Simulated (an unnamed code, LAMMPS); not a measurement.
# Relaxing amorphous 35La2O3-65GeO2 (mol %) (96 atoms)

How does amorphous 35La2O3-65GeO2 (mol %) (96 atoms) relax, and what do bonds, charges and levels look like afterwards?

Program: the unnamed code. Level of theory: Kohn-Sham DFT, PBE, PAW (set soft_2), plane waves. Results are calculated unless marked as measured.

**1. The structure**

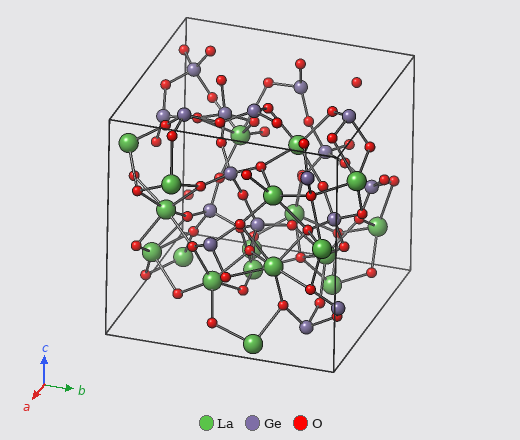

The cell as given, slightly off an axis (lanthanum green, germanium purple, oxygen red). Bonds to atoms that aren't drawn are left out. Some periodic images of atoms are drawn too.

The cell holds 96 atoms: 18 La, 17 Ge and 61 O. Its edges and angles: a = 11.702 Å, b = 11.702 Å, c = 11.702 Å, α = 90.0°, β = 90.0°, γ = 90.0°. 96 atoms (18 Nd, 17 Ge, 61 O) placed at random at 5.25 g/cm³, melted at 5000 K for 10 ps at fixed volume with the Morse and Coulomb pair potential with partial charges (Pedone, Malavasi, Menziani, Cormack and Segre, J. Phys. Chem. B 110, 11780 (2006)). Quenched from 5000 K to 300 K at 50 K/ps and fixed volume, held 10 ps at zero pressure, then minimised at fixed cell. Then Nd was replaced by La and the cell scaled by 1.016 (the potential has no terms for the new elements, so the cell is a start for a DFT relaxation).

Limits known from the start: The quench rate of 50 K/ps is orders of magnitude faster than experiment, which tends to freeze in extra defects. The starting topology of bonds comes from the classical model. The Brillouin zone is sampled at Γ only, in a cell whose shortest periodic width is 12 Å. The levels lack spin–orbit coupling, which is large for the heavy elements here.

**2. The classical run that made the cell**

A classical potential makes the cell.

This step: classical MD, Morse and Coulomb pair potential with partial charges (Pedone, Malavasi, Menziani, Cormack and Segre, J. Phys. Chem. B 110, 11780 (2006)) (LAMMPS 22 Jul 2025 - Update 4).

Contents of in.lmp:

```
# melt-quench of Nd18Ge17O61
units metal
atom_style charge
boundary p p p
region box block 0 11.5025 0 11.5025 0 11.5025
create_box 3 box
mass 1 144.2420   # Nd
mass 2 72.6300   # Ge
mass 3 15.9990   # O
create_atoms 1 random 18 99633 NULL overlap 1.5 maxtry 2000
create_atoms 2 random 17 99640 NULL overlap 1.5 maxtry 2000
create_atoms 3 random 61 99647 NULL overlap 1.5 maxtry 2000
pair_style hybrid/overlay pedone 5.5 coul/long 8.0
pair_coeff * * coul/long
pair_coeff 1 3 pedone 0.014580 1.825100 3.398717 3   # Nd-O
pair_coeff 2 3 pedone 0.158118 2.294230 2.261313 5   # Ge-O
pair_coeff 3 3 pedone 0.042395 1.379316 3.618701 22   # O-O
set type 1 charge 1.8
set type 2 charge 2.4
set type 3 charge -1.2
kspace_style pppm 1.0e-4
neigh_modify delay 0 every 1 check yes
thermo_style custom step time temp pe press density
thermo_modify norm yes
timestep 0.002
thermo 100
min_style cg
minimize 1e-4 1e-4 200 2000
reset_timestep 0
velocity all create 5000 99634 mom yes dist gaussian
fix lim all nve/limit 0.05
fix lan all langevin 5000 5000 0.2 99635 zero yes
thermo 500
run 1000 post no
# [... 10 lines left out ...]
thermo 1666
fix md all npt temp 300 300 0.2 iso 0 0 2
run 5000 post no
unfix md
thermo 100
min_style cg
minimize 0 1e-3 2000 20000
write_dump all custom glass.dump id type xs ys zs modify sort id
```

On the command line:

```sh
> lmp -in in.lmp -log none -nocite
```

Numbers of over 12 decimals in the logs are rounded to 6 here.

What it wrote:

```text
LAMMPS (22 Jul 2025 - Update 4)
Created orthogonal box = (0 0 0) to (11.5025 11.5025 11.5025)
Created 18 atoms
Created 17 atoms
Created 61 atoms
PPPM initialization ...
  G vector (1/distance) = 0.37731289
  grid = 12 12 12
  estimated relative force accuracy = 7.0149885e-05
   Step          Time           Temp          PotEng         Press         Density
         0   0              0             -3.1138065      680607.43      5.2450171
        89   0.178          0             -13.339484     -1018.239       5.2450171
89 steps with 96 atoms
Minimization stats:
  Stopping criterion = energy tolerance
  Energy initial, next-to-last, final =
     -3.11380645511578  -13.3386926858296  -13.3394840248683
  Force two-norm initial, final = 280.77106 1.8254725
  Iterations, force evaluations = 89 119
   Step          Time           Temp          PotEng         Press         Density
[... 12 lines left out ...]
[... 1 line left out ...]
5000 steps with 96 atoms
   Step          Time           Temp          PotEng         Press         Density
[... 12 lines left out ...]
47000 steps with 96 atoms
   Step          Time           Temp          PotEng         Press         Density
[... 3 lines left out ...]
     56644   113.288        306.31705     -13.41765       2890.2318      5.2553358
     58000   116            277.50697     -13.409348      2170.9634      5.2237338
5000 steps with 96 atoms
   Step          Time           Temp          PotEng         Press         Density
     58000   116            277.50697     -13.409348      2171.0503      5.2237338
     58017   116.034        277.50697     -13.456608     -1508.517       5.2237338
17 steps with 96 atoms
Minimization stats:
  Stopping criterion = linesearch alpha is zero
  Energy initial, next-to-last, final =
     -13.4093476368423  -13.4566076723905  -13.4566076723905
  Force two-norm initial, final = 13.314948 0.60623543
  Iterations, force evaluations = 17 67
```

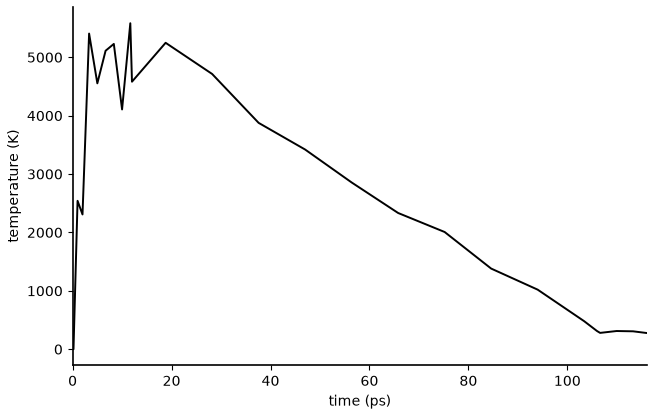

Temperature, plotted against time.

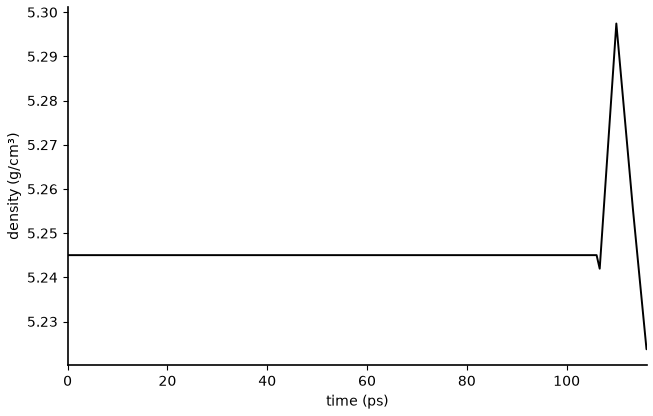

Density, plotted against time.

**3. Single point at the start**

The forces at the start show how far the geometry lies from a minimum of this functional.

Contents of input.yaml:

```yaml
crystal:
  lattice:
    - [11.70239, 0.0, 0.0]
    - [0.0, 11.70239, 0.0]
    - [0.0, 0.0, 11.70239]
  atoms:
    - { symbol: La, position: [0.49085, 0.66038, 0.75742] }
    - { symbol: La, position: [0.09918, 0.33785, 0.02884] }
    - { symbol: La, position: [0.4295, 0.4535, 0.11099] }
    - { symbol: La, position: [0.47294, 0.78443, 0.25989] }
    - { symbol: La, position: [0.35663, 0.12247, 0.07584] }
    - { symbol: La, position: [0.79712, 0.39618, 0.22287] }
    - { symbol: La, position: [0.763, 0.177, 0.4997] }
    - { symbol: La, position: [0.1565, 0.90442, 0.26043] }
    - { symbol: La, position: [0.26965, 0.74698, 0.016] }
    - { symbol: La, position: [0.84906, 0.67184, 0.69369] }
    - { symbol: La, position: [0.19038, 0.55137, 0.27397] }
    - { symbol: La, position: [0.96235, 0.26289, 0.72721] }
    - { symbol: La, position: [0.97136, 0.63627, 0.05374] }
    - { symbol: La, position: [0.23766, 0.32356, 0.62263] }
    - { symbol: La, position: [0.86428, 0.68416, 0.37213] }
    - { symbol: La, position: [0.96702, 0.92839, 0.54663] }
    - { symbol: La, position: [0.73971, 0.00035, 0.76735] }
    - { symbol: La, position: [0.63376, 0.07608, 0.22218] }
    - { symbol: Ge, position: [0.9925, 0.86755, 0.87755] }
    - { symbol: Ge, position: [0.8918, 0.9792, 0.24363] }
    - { symbol: Ge, position: [0.67233, 0.4258, 0.66871] }
    - { symbol: Ge, position: [0.4094, 0.04152, 0.74293] }
    - { symbol: Ge, position: [0.63505, 0.87025, 0.5169] }
    - { symbol: Ge, position: [0.11373, 0.54271, 0.82667] }
    - { symbol: Ge, position: [0.54573, 0.89766, 0.95933] }
    - { symbol: Ge, position: [0.75667, 0.79787, 0.05865] }
    - { symbol: Ge, position: [0.58133, 0.51808, 0.40338] }
    - { symbol: Ge, position: [0.787, 0.25611, 0.96768] }
    - { symbol: Ge, position: [0.17682, 0.67656, 0.57805] }
    - { symbol: Ge, position: [0.46161, 0.27012, 0.36836] }
    - { symbol: Ge, position: [0.66654, 0.52228, 0.97521] }
    - { symbol: Ge, position: [0.29402, 0.91978, 0.51419] }
    - { symbol: Ge, position: [0.94861, 0.43432, 0.47111] }
    - { symbol: Ge, position: [0.16259, 0.0897, 0.8511] }
    - { symbol: Ge, position: [0.44887, 0.32369, 0.82267] }
    - { symbol: O, position: [0.74968, 0.23025, 0.11078] }
    - { symbol: O, position: [0.04921, 0.36796, 0.55706] }
    - { symbol: O, position: [0.37914, 0.00262, 0.60255] }
    - { symbol: O, position: [0.93273, 0.25285, 0.93631] }
    - { symbol: O, position: [0.78578, 0.3331, 0.64699] }
    - { symbol: O, position: [0.15628, 0.97183, 0.48576] }
    - { symbol: O, position: [0.90755, 0.85665, 0.75328] }
    - { symbol: O, position: [0.59949, 0.45799, 0.54023] }
    - { symbol: O, position: [0.29098, 0.92532, 0.11398] }
    - { symbol: O, position: [0.04234, 0.00657, 0.87115] }
    - { symbol: O, position: [0.95336, 0.44977, 0.11055] }
    - { symbol: O, position: [0.17509, 0.60059, 0.70591] }
    - { symbol: O, position: [0.26952, 0.79311, 0.59201] }
    - { symbol: O, position: [0.28604, 0.0087, 0.82508] }
    - { symbol: O, position: [0.55992, 0.79405, 0.62087] }
    - { symbol: O, position: [0.24233, 0.39095, 0.16529] }
    - { symbol: O, position: [0.52221, 0.9839, 0.81996] }
    - { symbol: O, position: [0.14533, 0.16752, 0.72617] }
    - { symbol: O, position: [0.36132, 0.63757, 0.16722] }
    - { symbol: O, position: [0.73327, 0.15754, 0.87519] }
    - { symbol: O, position: [0.0991, 0.39632, 0.81383] }
    - { symbol: O, position: [0.82262, 0.71573, 0.178] }
    - { symbol: O, position: [0.11528, 0.78775, 0.89234] }
    - { symbol: O, position: [0.86692, 0.32927, 0.404] }
    - { symbol: O, position: [0.9489, 0.87565, 0.34003] }
    - { symbol: O, position: [0.97307, 0.59485, 0.83608] }
    - { symbol: O, position: [0.5239, 0.01436, 0.05293] }
    - { symbol: O, position: [0.49432, 0.41558, 0.32931] }
    - { symbol: O, position: [0.74412, 0.6484, 0.97834] }
    - { symbol: O, position: [0.43669, 0.301, 0.96918] }
    - { symbol: O, position: [0.43507, 0.19058, 0.24463] }
    - { symbol: O, position: [0.22062, 0.59406, 0.46547] }
    - { symbol: O, position: [0.59635, 0.90352, 0.37642] }
    - { symbol: O, position: [0.04117, 0.73609, 0.55885] }
    - { symbol: O, position: [0.40842, 0.19039, 0.76058] }
    - { symbol: O, position: [0.6347, 0.47768, 0.11613] }
    - { symbol: O, position: [0.11568, 0.71873, 0.17857] }
    - { symbol: O, position: [0.90735, 0.82136, 0.99007] }
    - { symbol: O, position: [0.52235, 0.6501, 0.39671] }
    - { symbol: O, position: [0.59837, 0.21701, 0.39632] }
    - { symbol: O, position: [0.72008, 0.53151, 0.35164] }
    - { symbol: O, position: [0.19747, 0.17265, 0.9685] }
    - { symbol: O, position: [0.32996, 0.87986, 0.37527] }
    [... 12 atom lines left out ...]
    - { symbol: O, position: [0.9996, 0.51972, 0.35793] }
    - { symbol: O, position: [0.52701, 0.53722, 0.92369] }
    - { symbol: O, position: [0.59829, 0.80256, 0.09735] }
    - { symbol: O, position: [0.81632, 0.06676, 0.33682] }
    - { symbol: O, position: [0.7445, 0.39896, 0.9359] }
    - { symbol: O, position: [0.7838, 0.93973, 0.14748] }
kpoints:
  mp_grid: { grid: [1, 1, 1] }
hamiltonian:
  xc: pbe
scf:
  occupations: { method: gaussian, width: 0.05 }
output:
  forces: true
```

On the command line:

```sh
> dft run input.yaml --threads 8 --pin off --max-ram 15872MiB --backend cpu --events-out ev --progress --plain --runs-dir out
```

What it wrote:

```text
Engine: dft, aarch64-unknown-linux-gnu
Pseudopotentials: kind: paw
Pseudopotential: La, paw, valence charge 11, recommended cutoff 420 eV (normal), La.paw
Pseudopotential: Ge, paw, valence charge 14, recommended cutoff 420 eV (normal), Ge.paw
Pseudopotential: O, paw, valence charge 6, recommended cutoff 420 eV (normal), O.paw
[... 5 lines on functional and potentials left out ...]
Crystal: 96 atoms, lattice volume = 1602.595 Å³
Basis set: ecut = 420 eV, 31439 PW (Γ), exchange–correlation on 160×160×160 points (8 copies of the dense FFT grid, shifted against one another)
Bands: 497, of which v1, the nominal top of the filled ones, is band 401 counted from 1 (400 counted from 0)
Symmetry: 1 space group operations
Space group: P1 (ITA 1), of the structure as read, at distance tolerance 1.2e-4 Å
k-points: 1
[... 7 lines on functional and potentials left out ...]
Initial density: superposition of atomic densities (neutral atoms: chi_scale 0, normalization atom), corrected by the library's trained network
Initial wavefunctions: pseudopotential atomic-orbital guess
Functional: x = pbe(κ = 0.804, μ = 0.219515), c = pbe(β = 0.066725)
SCF iter   1: F=—  HF=-220210.361544 eV  |F-HF|=—  |Δ(HF+E_count)|=         —  Δρ=3.12e-3  dr2=1.72e-1  ethr=1.77e-3  ⟨swp⟩=5.0  Hψ=2000  notcnv=0
preconditioner: auto → Resta (q_TF=auto, 2.431 Å⁻¹)  ε∞=3.8  [insulator: Δε(μ)=3.066 eV  Ē_g=15.397 eV  σ=0.050 eV  W_gap=1.00  n_scr=388 (ndim 8)  ℏωp=25.7 eV  f_vac=0.140  D(μ)=0.00/eV (n_scr^D=0)  ε∞_Penn≈3.8]
SCF iter   2: F=—  HF=-220210.353645 eV  |F-HF|=—  |Δ(HF+E_count)|=   7.90e-3  Δρ=1.63e-3  dr2=2.98e-2  ethr=2.14e-5  ⟨swp⟩=2.0  Hψ=975  notcnv=0  defer=89
SCF iter   3: F=—  HF=-220210.357594 eV  |F-HF|=—  |Δ(HF+E_count)|=   3.95e-3  Δρ=7.15e-4  dr2=9.23e-3  ethr=3.71e-6  ⟨swp⟩=2.0  Hψ=654  notcnv=0  defer=57
automatic band count: iteration 3 solves 465 bands in place of 497: the levels show a gap, and the empty bands left out lie too high to hold charge; the band table lists the bands solved (type scf.n_extra_bands for more)
SCF iter   4: F=—  HF=-220210.360314 eV  |F-HF|=—  |Δ(HF+E_count)|=   2.72e-3  Δρ=2.39e-4  dr2=9.35e-4  ethr=1.15e-6  ⟨swp⟩=2.0  Hψ=673  notcnv=0  defer=57
SCF iter   5: F=—  HF=-220210.360459 eV  |F-HF|=—  |Δ(HF+E_count)|=   1.45e-4  Δρ=1.28e-4  dr2=2.78e-4  ethr=1.17e-7  ⟨swp⟩=2.0  Hψ=675  notcnv=0  defer=57
SCF iter   6: F=—  HF=-220210.360526 eV  |F-HF|=—  |Δ(HF+E_count)|=   6.73e-5  Δρ=4.56e-5  dr2=3.67e-5  ethr=3.47e-8  ⟨swp⟩=2.0  Hψ=802  notcnv=0  defer=57
SCF iter   7: F=—  HF=-220210.360764 eV  |F-HF|=—  |Δ(HF+E_count)|=   2.38e-4  Δρ=2.21e-5  dr2=8.11e-6  ethr=4.57e-9  ⟨swp⟩=2.0  Hψ=808  notcnv=0  defer=57
SCF iter   8: F=—  HF=-220210.360770 eV  |F-HF|=—  |Δ(HF+E_count)|=   5.40e-6  Δρ=8.35e-6  dr2=1.25e-6  ethr=1.01e-9  ⟨swp⟩=2.0  Hψ=673  notcnv=0  defer=57
SCF iter   9: F=—  HF=-220210.360771 eV  |F-HF|=—  |Δ(HF+E_count)|=   1.15e-6  Δρ=3.77e-6  dr2=2.66e-7  ethr=1.56e-10  ⟨swp⟩=3.0  Hψ=809  notcnv=0  defer=57
SCF iter  10: F=-220210.360771 eV  HF=-220210.360771 eV  |F-HF|=4.14e-8  |Δ(HF+E_count)|=   2.12e-7  Δρ=1.60e-6  dr2=4.82e-8  ethr=1.25e-11  ⟨swp⟩=4.0  Hψ=1661  notcnv=0
SCF 1 converged in 10 iterations: F = -220210.360771 eV  dr2 = 4.82e-8
  greatest PAW one-centre occupation: 0.999 electrons in one spin orbital (limit 2), on the Ge atom at site 25 (counted from 0), in its partial waves of l = 2
SCF converged after 10 iterations
Free energy (F): -220210.360771 eV
Harris-Foulkes:  -220210.360771 eV  (|F-HF|=4.14e-8)
Internal energy: -220210.360771 eV  (E = F + TS)
E sigma→0 (E₀):  -220210.360771 eV
Fermi energy:    7.576901 eV
--- Per-component energies (eV) ---
  E_band       = -4661.184969
  E_kinetic    = 16048.466643
  E_local      = -89924.439321  (includes V_loc(G=0)·N_el)
  E_nonlocal   = 11909.055651
  E_hartree    = 37817.441127
  E_xc         = -8284.236921
  E_vxc        = -9487.324448  (∫ρ·V_xc dr)
  E_paw        = -141603.754610  (= ΣΔE_a)
  E_vpaw       = -8841.970414  (= ΣTr[D̂ρ^β])
  E_aug_tail   = 0.154217  (compensation charges beyond the density's cutoff)
  E_ewald      = -46173.047557
  E_smearing   = -0.000000  (= −TS)
  E_closure    = 0.000000  (closes the sum)
  Σ components = -220210.360771   (vs F -220210.360771, Δ=0.00e0)
--- Forces (eV/Å), atoms counted from 1 ---
  atom   1  La     0.70257016    -0.10741780    -0.29181941
  atom   2  La    -0.59442197     0.93954504    -0.42586151
  atom   3  La     1.04676533     0.08556441    -0.37006252
  atom   4  La     0.59310978    -0.61165772     0.72857575
  atom   5  La     0.19575547    -0.55992736    -0.46460995
  atom   6  La    -0.01025558     0.31434475    -0.52803059
  atom   7  La    -0.46734323     0.46585735    -0.14252990
  atom   8  La    -0.83031997     0.14667115     0.23138640
  atom   9  La    -0.50304121     0.51535327    -0.53454743
  atom  10  La     0.44400305    -1.45727431     0.00759347
  atom  11  La    -0.24783005     0.17899148     0.93269614
  atom  12  La    -0.92319025     0.39940616     0.85747513
  atom  13  La    -0.17453338     0.01823816    -0.95728824
  atom  14  La     1.15417536     0.36314509     0.21002258
[...]
atom  95  O      0.60327863     0.28654982    -0.95187017
  atom  96  O     -1.20456306     0.19032997    -0.52907629
  max |Σ_I F_I| component: 6.48e-5 eV/Å
```

Run time: 10 s. Hardware: 8 threads of Arm Neoverse V2, shared host; peak memory 2.5 GiB.

Reading the cycles: dr2 is the Hartree energy of the density residual (eV), the measure of convergence; HF is the Harris–Foulkes estimate of the energy, which meets the free energy F at convergence.

Read from the output:

```yaml
free_energy: -220210.3608 eV
free_energy_per_atom: -2293.8579 eV/atom
scf_cycles: 10
r_m_s_force_component: 0.6952 eV/Å
longest_force: 1.88 eV/Å
fermi_energy: 7.577 eV
```

The r.m.s. force component of 0.70 eV/Å sets the starting point.

Neighbours are counted within 3.19 Å (O-La), 2.27 Å (O-Ge).

Length of the force by element and coordination:

```
element  coordination  atoms  mean length of the force (eV/Å)  spread  least   most
     Ge           all     17                             1.02   0.382  0.156   1.55
     Ge             4     15                            0.996   0.398  0.156   1.55
     Ge             5      1                             1.22       0   1.22   1.22
     Ge             6      1                             1.26       0   1.26   1.26
     La           all     18                            0.952   0.266  0.417   1.52
     La             4      1                            0.768       0  0.768  0.768
     La             5      3                            0.783   0.151  0.615  0.982
     La             6     11                             1.07   0.242  0.675   1.52
     La             7      2                            0.650   0.234  0.417  0.884
     La             8      1                            0.973       0  0.973  0.973
      O           all     61                             1.22   0.422  0.199   1.88
      O             2     15                             1.41   0.302  0.907   1.87
      O             3     36                             1.18   0.384  0.199   1.88
      O             4     10                             1.07   0.579  0.232   1.86
```

[end of part 1 of 3]

[Logs are printed without paths, hosts, clocks, repeated set-up lines and the standing remarks that a program may print on its own settings, such as how far it seeks lower states.]

[Hosts, paths, dates, database ids (printed as entryN), source tags and the programs' standing remarks are cut or masked in the printed files.]
